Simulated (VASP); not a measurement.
# MgO (Fm-3m): a series in a change of volume, part 3 of 3

How do the elastic response and the band edges of MgO follow a change of volume?

VASP 6.6.1, plane waves and PAW; the level of theory is named at each step.

So far. Step 5 (Band edges, r2SCAN): The run ends at a pressure of -4.89 GPa.

The database entry behind the starting cell lists a temperature of 1305 K, so it need not match the best structure at ambient conditions.

### 7. Band edges, HSE06

Short lines in KPOINTS_OPT sample the zone centre along and across the axis, for masses, and the other valleys.

Level: HSE06; plane waves and PAW (Mg, O).

The input, INCAR:

```
SYSTEM = MgO
PREC = Accurate
ENCUT = 600
EDIFF = 1E-06
NELM = 100
ISMEAR = 0
SIGMA = 0.02
LREAL = .FALSE.
ALGO = Normal
LHFCALC = .TRUE.
AEXX = 0.25
GGA = PE
HFSCREEN = 0.2
LASPH = .TRUE.
NBANDS = 9
PRECFOCK = Fast
LWAVE = .FALSE.
LCHARG = .FALSE.
KPAR = 4
```

The input, POSCAR:

```
MgO
1.0
    0.0000000000      2.1176860747      2.1176860747
    2.1176860747      0.0000000000      2.1176860747
    2.1176860747      2.1176860747      0.0000000000
Mg O
1 1
Direct
    0.0000000000      0.0000000000      0.0000000000
    0.5000000000      0.5000000000      0.5000000000
```

The input, KPOINTS:

```
Automatic mesh
0
Gamma
6 6 6
0 0 0
```

The input, KPOINTS_OPT:

```
Line mode
6
Line-mode
Reciprocal
  0.00000000   0.00000000   0.00000000
  0.01685201   0.01685201   0.00000000

  0.00000000   0.00000000   0.00000000
  0.00000000  -0.01685201  -0.01685201

  0.31000000   0.31000000   0.00000000
  0.50000000   0.50000000   0.00000000

  0.00000000   0.31000000   0.31000000
  0.00000000   0.50000000   0.50000000

  0.45000000   0.45000000   0.45000000
  0.50000000   0.50000000   0.50000000

  0.45000000   0.00000000   0.00000000
  0.50000000   0.00000000   0.00000000

  0.42500000   0.42500000   0.00000000
  0.42500000   0.44185201   0.01685201

  0.50000000   0.50000000   0.50000000
  0.48808383   0.51191617   0.50000000
```

The projector-augmented-wave data sets are Mg and O (PBE family, release 64).

Command:

```
mpirun -np 4 vasp_std
```

The program printed:

```text
[banner, memory and clock lines left out]
running    4 mpi-ranks, on    1 nodes
[...]
LDA part: xc-table for (Slater+PW92), standard interpolation
 found WAVECAR, reading the header
 POSCAR, INCAR and KPOINTS ok, starting setup
[...]
reading WAVECAR
 the WAVECAR file was read successfully
 initial charge from wavefunction
 entering main loop
       N       E                     dE             d eps       ncg     rms          rms(c)
DAV:   1    -0.142379675990E+02   -0.14238E+02   -0.58494E-01   288   0.491E+00    0.614E-01
DAV:   2    -0.142297573931E+02    0.82102E-02   -0.25030E-02   292   0.148E+00    0.258E-01
DAV:   3    -0.142292599021E+02    0.49749E-03   -0.10269E-02   288   0.664E-01    0.190E-01
DAV:   4    -0.142291755288E+02    0.84373E-04   -0.11581E-04   299   0.110E-01    0.117E-01
DAV:   5    -0.142290647528E+02    0.11078E-03   -0.17904E-04   289   0.134E-01    0.564E-02
DAV:   6    -0.142290438214E+02    0.20931E-04   -0.20351E-05   293   0.545E-02    0.309E-02
DAV:   7    -0.142290349262E+02    0.88953E-05   -0.49429E-06   287   0.225E-02    0.187E-02
DAV:   8    -0.142290325023E+02    0.24238E-05   -0.23136E-06   264   0.145E-02    0.116E-02
DAV:   9    -0.142290318099E+02    0.69242E-06   -0.49765E-07   144   0.908E-03
   1 F= -.14229032E+02 E0= -.14229032E+02  d E =-.368962E-25
 Start KPOINTS_OPT (optional k-point list driver)
k-point batch [1-16\48]
       N       E                     dE             ncg
DAV:   1     0.313907782311E+03   -0.13017E+04      304
DAV:   2    -0.377687835305E+03   -0.69160E+03      353
DAV:   3    -0.408009662761E+03   -0.30322E+02      330
DAV:   4    -0.408245250936E+03   -0.23559E+00      353
DAV:   5    -0.408246077351E+03   -0.82642E-03      320
DAV:   6    -0.408246080100E+03   -0.27489E-05      368
DAV:   7    -0.408246080108E+03   -0.73522E-08      361
[...]
k-point batch [33-48\48]
       N       E                     dE             ncg
DAV:   1    -0.117557538966E+02   -0.66442E+04      360
DAV:   2    -0.517115131350E+03   -0.50536E+03      319
DAV:   3    -0.532189448742E+03   -0.15074E+02      328
DAV:   4    -0.532294769743E+03   -0.10532E+00      335
DAV:   5    -0.532294961183E+03   -0.19144E-03      352
DAV:   6    -0.532294961640E+03   -0.45694E-06      345
```

It took 60 s on 4 MPI ranks of Intel Xeon 6975P-C (Granite Rapids), shared host; peak memory 0.98 GiB; 3.2 min of CPU time.

OUTCAR, selected parts (step 7):

```text
 POSITION                                       TOTAL-FORCE (eV/Angst)
 -----------------------------------------------------------------------------------
      0.00000      0.00000      0.00000         0.000000      0.000000     -0.000000
      2.11769      2.11769      2.11769        -0.000000     -0.000000      0.000000
 -----------------------------------------------------------------------------------
    total drift:                               -0.000016     -0.000021     -0.000021

  FREE ENERGIE OF THE ION-ELECTRON SYSTEM (eV)
  ---------------------------------------------------
  free  energy   TOTEN  =       -14.2290318099 eV

  energy  without entropy=      -14.2290318099  energy(sigma->0) =      -14.22903181

[... 1 part as in an earlier step ...]

[... 2 further parts left out ...]
[key lines of the parts left out:]
E-fermi :   1.9500
```

Numbers from this step:

```
energy(sigma→0) of the program : -14.2290 eV
```

### 8. The whole series

Notes on database entries: that of Fm-3m MgO lists a temperature of 1305 K.

Hybrid runs start from orbitals of a short PBEsol run, not shown.

The other members went through these steps as far as the tables show, with the same cutoff and, step by step, the same mesh; 38 runs are not shown. The session took 1.0 core hours (wall time by ranks) on a shared machine.

The dielectric columns come from linear-response runs at PBEsol on a mesh of 9×9×9, run where the gap exceeds a picked 1.2 eV.

| volume over the relaxed volume | volume (Å³/atom) | pressure (GPa) | energy above the unstrained row (meV/atom) | gap on the mesh, PBEsol (eV) | ε∞ (mean) | static ε (mean) | largest Born charge, mean of the diagonal (e) | lowest optical mode (cm⁻¹) | highest mode without LO–TO splitting (cm⁻¹) |
| --- | --- | --- | --- | --- | --- | --- | --- | --- | --- |
| 0.940 | 8.752 | 11.421 | 20.346 | 5.291 | 3.091 | 8.428 | 1.939 | 453.050 | 453.050 |
| 0.960 | 8.938 | 7.229 | 9.076 | 5.074 | 3.114 | 8.884 | 1.948 | 433.112 | 433.112 |
| 0.980 | 9.125 | 3.451 | 2.446 | 4.866 | 3.138 | 9.395 | 1.956 | 413.453 | 413.453 |
| 1 | 9.311 | 0.045 | 0.000 | 4.667 | 3.163 | 9.958 | 1.965 | 394.464 | 394.464 |
| 1.020 | 9.497 | -3.028 | 1.352 | 4.477 | 3.189 | 10.596 | 1.973 | 375.670 | 375.670 |
| 1.040 | 9.683 | -5.800 | 6.101 | 4.296 | 3.216 | 11.311 | 1.981 | 357.359 | 357.359 |
| 1.060 | 9.869 | -8.301 | 13.927 | 4.123 | 3.244 | 12.143 | 1.989 | 338.921 | 338.921 |

A cubic of the pressure in ln(V/V₀) through all rows has the slope −B at V₀: B = 162 GPa, and its curvature gives B′ = 4.2.

Band edges at r2SCAN, counted from the valence-band top at Γ:

| volume over the relaxed volume | gap (eV) | conduction band at Γ (eV) | second valence level below the top (eV) | third valence level below the top (eV) |
| --- | --- | --- | --- | --- |
| 0.940 | 6.293 | 6.293 | 0.000 | 0.000 |
| 0.960 | 6.065 | 6.066 | 0.000 | 0.000 |
| 0.980 | 5.847 | 5.848 | 0.000 | 0.000 |
| 1 | 5.639 | 5.640 | 0.000 | 0.000 |
| 1.020 | 5.440 | 5.441 | 0.000 | 0.000 |
| 1.040 | 5.250 | 5.250 | 0.000 | 0.000 |
| 1.060 | 5.068 | 5.068 | 0.000 | 0.000 |

Conduction masses, in electron masses:

```
volume over the relaxed volume  conduction mass at Γ, along the axis  conduction mass at Γ, across it
                         0.940                                 0.384                            0.384
                         0.960                                 0.371                            0.371
                         0.980                                 0.368                            0.368
                             1                                 0.365                            0.365
                         1.020                                 0.355                            0.355
                         1.040                                 0.353                            0.353
                         1.060                                 0.340                            0.340
```

Band edges at TB-mBJ, counted from the valence-band top at Γ:

```
volume over the relaxed volume  gap (eV)  conduction band at Γ (eV)  second valence level below the top (eV)  third valence level below the top (eV)
                         0.940     7.455                      7.455                                    0.000                                   0.000
                         0.960     7.231                      7.231                                    0.000                                   0.000
                         0.980     7.015                      7.015                                    0.000                                   0.000
                             1     6.808                      6.808                                    0.000                                   0.000
                         1.020     6.610                      6.610                                    0.000                                   0.000
                         1.040     6.421                      6.421                                    0.000                                   0.000
                         1.060     6.238                      6.238                                    0.000                                   0.000
```

Conduction masses, in electron masses:

| volume over the relaxed volume | conduction mass at Γ, along the axis | conduction mass at Γ, across it |
| --- | --- | --- |
| 0.940 | 0.433 | 0.433 |
| 0.960 | 0.429 | 0.429 |
| 0.980 | 0.423 | 0.423 |
| 1 | 0.420 | 0.420 |
| 1.020 | 0.418 | 0.418 |
| 1.040 | 0.407 | 0.407 |
| 1.060 | 0.407 | 0.407 |

Band edges at HSE06, counted from the valence-band top at Γ, with one row partly withheld:

```
volume over the relaxed volume  gap (eV)  conduction band at Γ (eV)  second valence level below the top (eV)  third valence level below the top (eV)
                         0.940     7.184                      7.185                                    0.000                                   0.000
                         0.960     6.946                      6.946                                    0.000                                   0.000
                         0.980     6.716                      6.717                                    0.000                                   0.000
                             1     6.497                      6.498                                    0.000                                   0.000
                         1.020     6.288                      6.288                                    0.000                                   0.000
                         1.040         ?                          ?                                    0.000                                   0.000
                         1.060     5.894                      5.895                                    0.000                                   0.000
```

Conduction masses, in electron masses:

```
volume over the relaxed volume  conduction mass at Γ, along the axis  conduction mass at Γ, across it
                         0.940                                 0.371                            0.371
                         0.960                                 0.370                            0.370
                         0.980                                 0.360                            0.360
                             1                                 0.354                            0.354
                         1.020                                 0.346                            0.346
                         1.040                                 0.342                            0.342
                         1.060                                 0.334                            0.334
```

### 9. Fit and prediction

The quantity to fit is the conduction level at Γ above the mean of the three top valence levels at HSE06: 7.185, 6.946, 6.717, 6.498, 6.288, 5.895 eV in the rows shown.

Fitting a parabola to the 6 known rows (u: logarithm of the volume ratio) gives E = 6.237 u² − 10.72 u + 6.498 in eV; the residuals are 6.5e-5 eV r.m.s.

For the withheld row, u = 0.03922, the fit gives 6.0871 eV.

### 10. Prediction against calculation

The calculation gives 6.0874 eV, so the prediction is 0.0003 eV too low.

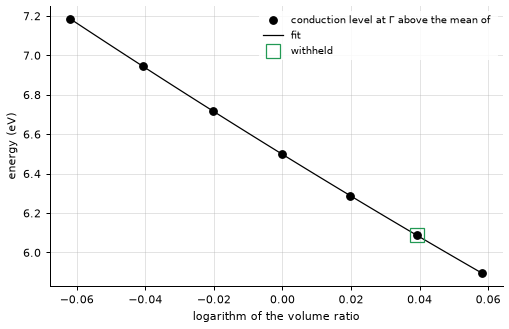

The rows, the fit and the withheld row.

### 11. Outcome

- bulk modulus: 162 GPa
- gap of the unstrained cell, r2SCAN: 5.64 eV
- gap of the unstrained cell, TB-mBJ: 6.81 eV
- gap of the unstrained cell, HSE06: 6.50 eV
- dE/d ln V of the conduction level at Γ above the mean of the three top valence levels, HSE06: -10.72 eV
- error of the predicted row: -0.3 meV

What this shows: The slope of the energy gives 0.42 GPa at the relaxed volume where the pressure column has 0.04 GPa, a mark of the finite basis. The electronic dielectric constant goes from 3.09 at 0.94 to 3.24 at 1.06 of the relaxed volume; d ln / d ln V = 0.40. The static dielectric constant goes from 8.43 at 0.94 to 12.1 at 1.06 of the relaxed volume; d ln / d ln V = 3.03. The highest mode without LO–TO splitting (cm⁻¹) goes from 453 at 0.94 to 339 at 1.06 of the relaxed volume; d ln / d ln V = -2.41, a Grüneisen parameter of 2.41. Hole masses are left out throughout, since the top bands are degenerate or cross in many series; of conduction masses, those of the Γ, L and (for Si and Ge under (001) strain) Δ valleys are kept where they change by under an eighth between rows. Levels on the lines toward X or L are left out where the lines hold no minimum. A measured gap of unstrained MgO is 7.83 eV (arxiv:0908.1581, literature experimental gap, temperature not given); the static gaps here belong to the lattice relaxed at PBEsol. r2SCAN opens gaps somewhat over GGA but leaves them below measured values as a rule. TB-mBJ is a potential fitted for gaps; it has no energy functional, so its total energies and forces mean nothing, and its bands tend to come out too narrow. HSE06 ran on a coarser mesh than the semilocal levels. Spin-orbit coupling is left out at r2SCAN, TB-mBJ and HSE06, so the valence splittings there lack it. Temperature, zero-point motion and excitons are left out.

[Lines on the potential files, build, host, timing and source positions are cut from VASP's logs without a mark.]

[Logs are printed without paths, hosts, clocks, repeated set-up lines and the standing remarks that a program may print on its own settings, such as how far it seeks lower states.]

[Hosts, paths, dates, database ids (printed as entryN), source tags and the programs' standing remarks are cut or masked in the printed files.]

[In band tables of VASP the shares of atoms and orbitals are scaled to a sum of 1 inside the atoms' spheres.]
